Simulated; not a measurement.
# Single-point calculation, with input and output: CoMo

The run: single-point calculation of CoMo (2 atoms in the cell). Method and program: DFT, PBE, PAW with the program's default frozen-core files, scalar-relativistic, spin-polarised.

The structure derives from a Materials Project entry. It belongs to a series of runs on one base structure; here: collinear moments without spin-orbit coupling, PAW files. Figures and captions count atoms from 1; the log counts them from 0 in places.

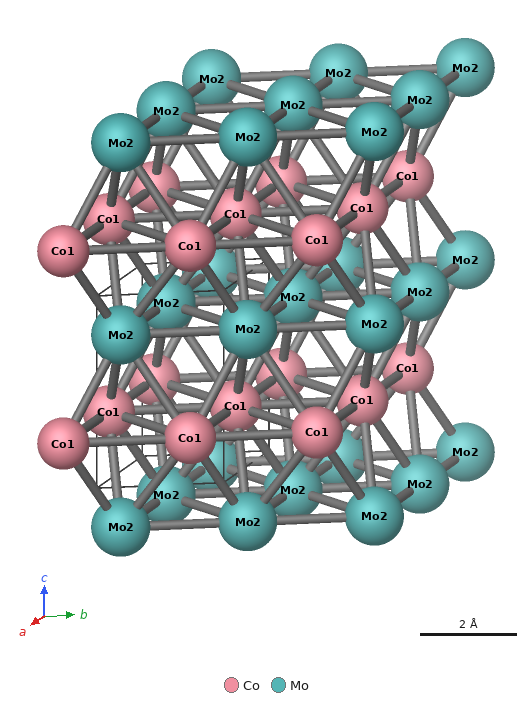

The structure (ball-and-stick view of the cell of the calculation, repeated 3 × 3 × 2, seen slightly off an axis; atoms are numbered from 1 in the order of the input). Near neighbours in the crystal (not all of them lie inside the picture): Co has 6 Co at 2.69 Å and 6 Mo at 2.61 Å; Mo has 6 Co at 2.61 Å and 6 Mo at 2.69 Å.

The input:
```yaml
crystal:
  lattice:
    - [2.6949279053, 0.0, 0.0]
    - [-1.3474639526, 2.3338760273, 0.0]
    - [0.0, 0.0, 4.183618]
  atoms:
    - { symbol: Co, position: [0.6666666667, 0.3333333333, 0.5], spin: 2.0 }
    - { symbol: Mo, position: [0.3333333333, 0.6666666667, 0.0] }
magnetization:
  spin_polarized: true
kpoints:
  mp_grid: { grid: [10, 10, 6] }
scf:
  occupations: { method: fermi_dirac, width: 0.025 }
  lower_state_search: "off"
hamiltonian:
  xc: pbe
  pseudopotentials: { kind: paw }
output:
  forces: true
  stress: true
  eigenvalues: true
```

Run as:
```bash
dft run input.yaml --threads 3 --pin off --max-ram 6144MiB --backend cpu --events-out ev --progress --plain --runs-dir out
```

What the program printed:
```
Engine: dft, aarch64-unknown-linux-gnu
Pseudopotentials: kind: paw
Pseudopotential: Co, paw, valence charge 17, recommended cutoff 420 eV (normal), Co.paw
Pseudopotential: Mo, paw, valence charge 14, recommended cutoff 420 eV (normal), Mo.paw
Functional definition: PBE
  parameter kappa = 0.804
  parameter beta = 0.06672455060314922
  exchange = pbe_x(kappa = kappa, mu = beta*pi^2/3)
  correlation = pbe_c(beta = beta)
Crystal: 2 atoms, lattice volume = 26.313 Å³
Basis set: ecut = 420 eV, 535 PW (Γ), exchange–correlation on 40×40×60 points (8 copies of the dense FFT grid, shifted against one another)
Bands: 21, of which v1, the nominal top of the filled ones, is band 16 counted from 1 (15 counted from 0)
Symmetry: 12 space group operations
Space group: P-6m2 (ITA 187), of the structure as read, at distance tolerance 3.0e-5 Å
Magnetic group: BNS 187.209 (UNI 1439), of the structure as read, at distance tolerance 3.0e-5 Å
k-points: 56 of 600 (time reversal used)
Non-local potential: Co, projectors of the file, l = 0: 3, l = 1: 2, l = 2: 3, l = 3: 1
Non-local potential: Mo, projectors of the file, l = 0: 3, l = 1: 2, l = 2: 2, l = 3: 1
PAW form: soft (Blöchl's): semilocal exchange-correlation on the pseudo side does not see the compensation charge
PAW one-centre angular grid: Co, 590 points (default); XC on 64 Gauss nodes
PAW one-centre angular grid: Mo, 590 points (default); XC on 64 Gauss nodes
Initial density: superposition of atomic densities (chi_scale 0.1, normalization cell)
Starting moments: Σ|m| = 2 μB on 1 of 2 sites
Initial wavefunctions: pseudopotential atomic-orbital guess
Functional: x = pbe(κ = 0.804, μ = 0.2195149727645171), c = pbe(β = 0.06672455060314922)
SCF iter   1: F=—  HF=-10083.695556 eV  |F-HF|=—  |Δ(HF+E_count)|=         —  Δρ=2.34e-1 (↑7.24e-2 ↓2.34e-1)  dr2=2.43e1  dr2_m=3.30e0  M=0.347 μB ∫|m|=0.697 μB  β_m=0.30  ethr=3.10e-3  ⟨swp⟩=4.8  Hψ=9377  notcnv=0
preconditioner: auto → none  [metal: Δε(μ)=0.049 eV  Ē_g=7.551 eV  σ=0.025 eV  W_gap=0.41  n_scr=8 (ndim 8)  ℏωp=28.0 eV  f_vac=0.000  D(μ)=1.23/eV (n_scr^D=8)  sad-step TF]
SCF iter   2: F=—  HF=-10082.859752 eV  |F-HF|=—  |Δ(HF+E_count)|=   8.36e-1  Δρ=1.60e-1 (↑1.60e-1 ↓1.03e-1)  dr2=1.08e1  dr2_m=2.81e-1  M=0.900 μB ∫|m|=1.250 μB  β_m=0.30  ethr=3.10e-3  ⟨swp⟩=3.0  Hψ=5868  notcnv=0  defer=91
SCF iter   3: F=—  HF=-10081.740834 eV  |F-HF|=—  |Δ(HF+E_count)|=    1.12e0  Δρ=3.39e-2 (↑3.39e-2 ↓3.22e-2)  dr2=2.74e-1  dr2_m=1.90e-1  M=0.904 μB ∫|m|=1.110 μB  β_m=0.30  ethr=3.10e-3  ⟨swp⟩=2.3  Hψ=5533  notcnv=0  defer=80
SCF iter   4: F=—  HF=-10081.704453 eV  |F-HF|=—  |Δ(HF+E_count)|=   3.64e-2  Δρ=2.47e-2 (↑2.47e-2 ↓2.16e-2)  dr2=3.57e-2  dr2_m=1.15e-1  M=0.876 μB ∫|m|=1.090 μB  β_m=0.30  ethr=8.85e-4  ⟨swp⟩=2.4  Hψ=4077  notcnv=0  defer=82
SCF iter   5: F=—  HF=-10081.717160 eV  |F-HF|=—  |Δ(HF+E_count)|=   1.27e-2  Δρ=2.17e-2 (↑2.06e-2 ↓2.17e-2)  dr2=1.64e-2  dr2_m=1.05e-1  M=0.815 μB ∫|m|=1.034 μB  β_m=0.30  ethr=1.15e-4  ⟨swp⟩=2.2  Hψ=3641  notcnv=0  defer=82
SCF iter   6: F=—  HF=-10081.743035 eV  |F-HF|=—  |Δ(HF+E_count)|=   2.59e-2  Δρ=2.73e-2 (↑2.73e-2 ↓8.94e-3)  dr2=3.13e-1  dr2_m=5.04e-2  M=0.806 μB ∫|m|=1.050 μB  β_m=1.00  ethr=5.29e-5  ⟨swp⟩=3.0  Hψ=4189  notcnv=0  defer=82
SCF iter   7: F=—  HF=-10081.735772 eV  |F-HF|=—  |Δ(HF+E_count)|=   7.26e-3  Δρ=1.25e-2 (↑6.80e-3 ↓1.25e-2)  dr2=1.30e-2  dr2_m=2.20e-2  M=0.699 μB ∫|m|=0.962 μB  β_m=0.30  ethr=5.29e-5  ⟨swp⟩=2.5  Hψ=5011  notcnv=0  defer=78
SCF iter   8: F=—  HF=-10081.739271 eV  |F-HF|=—  |Δ(HF+E_count)|=   3.50e-3  Δρ=1.00e-2 (↑1.00e-2 ↓9.29e-3)  dr2=2.56e-4  dr2_m=2.25e-2  M=0.670 μB ∫|m|=0.933 μB  β_m=0.30  ethr=4.19e-5  ⟨swp⟩=1.7  Hψ=2766  notcnv=0  defer=76
Mixer restart at iter 8: flushing history
spin-set hold released at iteration 8 (site moments contracting): the magnetisation degrees of freedom join the quasi-Newton model from the next iteration; the mixer history was flushed
SCF iter   9: F=—  HF=-10081.743033 eV  |F-HF|=—  |Δ(HF+E_count)|=   3.76e-3  Δρ=1.32e-2 (↑8.33e-3 ↓1.32e-2)  dr2=7.65e-3  dr2_m=2.77e-2  M=0.631 μB ∫|m|=0.895 μB  β_m=0.30  ethr=8.26e-7  ⟨swp⟩=2.2  Hψ=4037  notcnv=0  defer=76
SCF iter  10: F=—  HF=-10081.747684 eV  |F-HF|=—  |Δ(HF+E_count)|=   4.65e-3  Δρ=1.50e-2 (↑1.50e-2 ↓2.14e-3)  dr2=6.24e-2  dr2_m=1.40e-2  M=0.647 μB ∫|m|=0.902 μB  β_m=0.02  ethr=8.26e-7  ⟨swp⟩=2.5  Hψ=4714  notcnv=0  defer=75
SCF iter  11: F=—  HF=-10081.746315 eV  |F-HF|=—  |Δ(HF+E_count)|=   1.37e-3  Δρ=1.04e-2 (↑1.04e-2 ↓8.23e-3)  dr2=1.24e-3  dr2_m=2.08e-2  M=0.611 μB ∫|m|=0.870 μB  β_m=0.07  ethr=8.26e-7  ⟨swp⟩=2.0  Hψ=4580  notcnv=0  defer=75
SCF iter  12: F=—  HF=-10081.749741 eV  |F-HF|=—  |Δ(HF+E_count)|=   3.43e-3  Δρ=4.93e-3 (↑4.14e-3 ↓4.93e-3)  dr2=6.80e-4  dr2_m=4.83e-3  M=0.584 μB ∫|m|=0.837 μB  β_m=0.16  ethr=8.26e-7  ⟨swp⟩=2.1  Hψ=4469  notcnv=0  defer=75
SCF iter  13: F=—  HF=-10081.756846 eV  |F-HF|=—  |Δ(HF+E_count)|=   7.11e-3  Δρ=3.34e-3 (↑3.34e-3 ↓2.96e-3)  dr2=9.46e-4  dr2_m=2.20e-3  M=0.458 μB ∫|m|=0.689 μB  β_m=0.41  ethr=8.26e-7  ⟨swp⟩=2.8  Hψ=4924  notcnv=0  defer=75
SCF iter  14: F=—  HF=-10081.757402 eV  |F-HF|=—  |Δ(HF+E_count)|=   5.56e-4  Δρ=9.49e-4 (↑9.49e-4 ↓7.68e-4)  dr2=2.67e-4  dr2_m=6.02e-5  M=0.420 μB ∫|m|=0.626 μB  β_m=0.45  ethr=8.26e-7  ⟨swp⟩=2.0  Hψ=4367  notcnv=0  defer=76
SCF iter  15: F=—  HF=-10081.757421 eV  |F-HF|=—  |Δ(HF+E_count)|=   1.95e-5  Δρ=4.47e-4 (↑4.47e-4 ↓2.88e-4)  dr2=1.57e-5  dr2_m=3.09e-5  M=0.426 μB ∫|m|=0.631 μB  β_m=0.54  ethr=8.26e-7  ⟨swp⟩=1.6  Hψ=2715  notcnv=0  defer=76
SCF iter  16: F=—  HF=-10081.757449 eV  |F-HF|=—  |Δ(HF+E_count)|=   2.72e-5  Δρ=1.78e-4 (↑1.78e-4 ↓1.77e-4)  dr2=1.57e-6  dr2_m=7.09e-6  M=0.424 μB ∫|m|=0.621 μB  β_m=0.77  ethr=5.08e-8  ⟨swp⟩=2.1  Hψ=3338  notcnv=0  defer=76
SCF iter  17: F=—  HF=-10081.757459 eV  |F-HF|=—  |Δ(HF+E_count)|=   1.01e-5  Δρ=8.23e-5 (↑3.05e-5 ↓8.23e-5)  dr2=2.54e-6  dr2_m=4.56e-7  M=0.426 μB ∫|m|=0.616 μB  β_m=0.88  ethr=5.05e-9  ⟨swp⟩=2.0  Hψ=3653  notcnv=0  defer=76
SCF iter  18: F=—  HF=-10081.757459 eV  |F-HF|=—  |Δ(HF+E_count)|=   3.35e-7  Δρ=1.99e-5 (↑1.85e-5 ↓1.99e-5)  dr2=1.08e-7  dr2_m=5.95e-8  M=0.426 μB ∫|m|=0.615 μB  β_m=0.85  ethr=5.05e-9  ⟨swp⟩=1.6  Hψ=2717  notcnv=0  defer=76
SCF iter  19: F=—  HF=-10081.757459 eV  |F-HF|=—  |Δ(HF+E_count)|=   1.44e-7  Δρ=5.53e-5 (↑3.65e-5 ↓5.53e-5)  dr2=2.23e-6  dr2_m=3.98e-8  M=0.426 μB ∫|m|=0.614 μB  β_m=0.85  ethr=3.23e-10  ⟨swp⟩=7.6  Hψ=9334  notcnv=0
iter 20 did not close the SCF: its close was put off for a magnetic moment that had not settled (scf_convergence_deferred on its scf_iter line)
SCF iter  20: F=-10081.757459 eV  HF=-10081.757459 eV  |F-HF|=1.19e-8  |Δ(HF+E_count)|=   1.08e-7  Δρ=1.35e-5 (↑1.35e-5 ↓9.25e-6)  dr2=1.91e-8  dr2_m=2.52e-8  M=0.426 μB ∫|m|=0.614 μB  β_m=0.72  ethr=3.23e-10  ⟨swp⟩=2.7  Hψ=7704  notcnv=0
iter 21 did not close the SCF: its close was put off for a magnetic moment that had not settled (scf_convergence_deferred on its scf_iter line)
SCF iter  21: F=-10081.757459 eV  HF=-10081.757459 eV  |F-HF|=7.10e-9  |Δ(HF+E_count)|=   2.85e-9  Δρ=6.50e-6 (↑2.55e-6 ↓6.50e-6)  dr2=8.92e-9  dr2_m=2.85e-9  M=0.426 μB ∫|m|=0.614 μB  β_m=0.77  ethr=6.15e-11  ⟨swp⟩=1.7  Hψ=7371  notcnv=0
SCF iter  22: F=-10081.757459 eV  HF=-10081.757459 eV  |F-HF|=1.48e-9  |Δ(HF+E_count)|=   1.51e-9  Δρ=1.44e-6 (↑1.01e-6 ↓1.44e-6)  dr2=1.65e-9  dr2_m=4.58e-11  M=0.426 μB ∫|m|=0.614 μB  ethr=2.88e-11  ⟨swp⟩=2.0  Hψ=6131  notcnv=0
SCF 1 converged in 22 iterations: F = -10081.757459 eV  dr2 = 1.65e-9
  greatest PAW one-centre occupation: 1.000 electrons in one spin orbital (limit 2), on the Co atom at site 0 (counted from 0), in its partial waves of l = 1
```

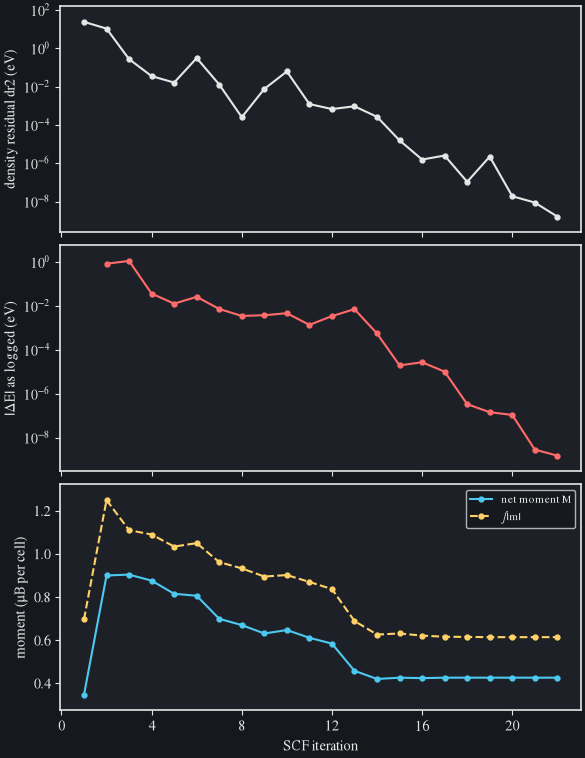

Convergence of the self-consistent field: density residual dr2, size of the energy change and magnetic moment against the SCF iteration. The residual falls unevenly and jumps up by a factor of two or more 4 times on the way down. The net moment goes from 0.3 to 0.4 μB per cell.

```
SCF converged after 22 iterations
Magnetization: 0.4261 μB (15.7131 up, 15.2869 down)
Absolute magnetization: 0.6145 μB (∫|ρ↑−ρ↓|, with the PAW one-centre terms)
Spin contamination: 0.0319 ħ² per cell (⟨S²⟩ above its minimum at these occupations)
Per-site moments (μB) at R_I (Å): [(0.5184361750924029, 1.0753949918523074), (-0.04883120103050185, 1.0753949918523074)]
Free energy (F): -10081.757459 eV
Harris-Foulkes:  -10081.757459 eV  (|F-HF|=1.48e-9)
Internal energy: -10081.753073 eV  (E = F + TS)
E sigma→0 (E₀):  -10081.755266 eV
Entropy (-TS):   -0.004386 eV (-2.193 meV/atom)
Fermi energy:    19.985735 eV
--- Per-component energies (eV) ---
  E_band       = -284.118645
  E_kinetic    = 897.418582
  E_local      = -3827.563037  (includes V_loc(G=0)·N_el)
  E_nonlocal   = 596.733616
  E_hartree    = 1558.545126
  E_xc         = -343.073422
  E_vxc        = -434.990671  (∫ρ·V_xc dr)
  E_paw        = -4716.375960  (= ΣΔE_a)
  E_vpaw       = -632.809661  (= ΣTr[D̂ρ^β])
  E_aug_tail   = 0.000129  (compensation charges beyond the density's cutoff)
  E_ewald      = -4247.438106
  E_smearing   = -0.004386  (= −TS)
  E_closure    = 0.000000  (closes the sum)
  Σ components = -10081.757459   (vs F -10081.757459, Δ=0.00e0)
--- Forces (eV/Å), atoms counted from 1 ---
  atom   1  Co     0.00000000     0.00000000     0.00000000
  atom   2  Mo    -0.00000000     0.00000000     0.00000000
  max |Σ_I F_I| component: 3.24e-17 eV/Å
--- Stress (GPa, compression-positive) ---
        1.239514       0.000000       0.000000
        0.000000       1.239514       0.000000
        0.000000       0.000000       2.943563
  P = ⅓ Tr σ = 1.8075 GPa (18.075 kbar)
--- Band table (eV; the first three rows and the last of 112) ---
  k-point 0 ↑: bands = ["-75.1362", "-40.8489", "-38.4233", "-38.3498", "-38.3498", "-14.9813", "-14.0673", "-14.0673", "12.2441", "15.1611", "18.2781", "18.2781", "18.6061", "18.8449", "18.8449", "19.5134", "19.5134", "21.4103", "22.8594", "22.8594", "30.2303"]
  k-point 1 ↑: bands = ["-75.1361", "-40.8515", "-38.4196", "-38.3498", "-38.3498", "-14.9893", "-14.0673", "-14.0673", "12.5616", "15.1984", "18.2038", "18.2038", "18.4755", "18.7228", "18.7228", "19.7422", "19.7422", "20.5919", "22.8590", "22.8590", "31.1643"]
  k-point 2 ↑: bands = ["-75.1361", "-40.8566", "-38.4125", "-38.3497", "-38.3497", "-15.0053", "-14.0674", "-14.0674", "13.4303", "15.1441", "18.1323", "18.1323", "18.1731", "18.4834", "18.4834", "19.1374", "20.1431", "20.1431", "22.8306", "22.8306", "32.7230"]
  k-point 55 ↓: bands = ["-74.5023", "-40.5915", "-37.9828", "-37.7370", "-37.7166", "-15.3076", "-15.0206", "-14.7595", "16.0233", "17.0858", "17.1752", "17.6949", "18.3940", "18.5411", "19.8786", "19.9144", "20.8321", "22.6252", "25.0293", "28.9774", "29.0605"]
```

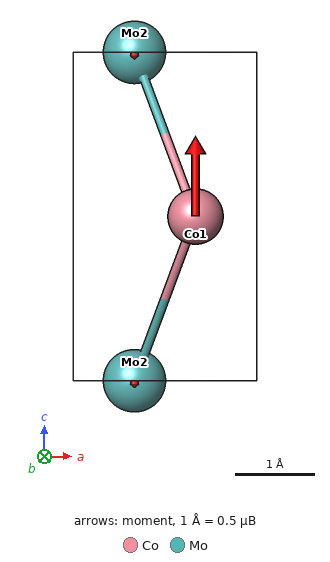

Magnetic moments of the sites as red arrows (ball-and-stick view of the cell of the calculation, along the b axis; atoms are numbered from 1 in the order of the input); small moments hardly show. The run is collinear, so the axis drawn is arbitrary. Site moments: Co1 (0.52 μB). They are counted near the atoms and needn't add up to the moment of the cell.

Results in brief:

```tsv
quantity	value
outcome	converged
space group (tolerance 0.01 Å)	P-6m2 (187)
electrons treated	31
free energy	−10081.7575 eV
Fermi energy	19.986 eV
net moment of the cell	0.43 μB
integrated absolute moment	0.61 μB
pressure	1.81 GPa
largest force (length of the vector)	under 0.001 eV/Å
hardware	3 threads of Arm Neoverse V2, 24 GiB of memory available, shared host
wall time	5.6 s (CPU time 12 s)
peak memory	0.33 GiB
```
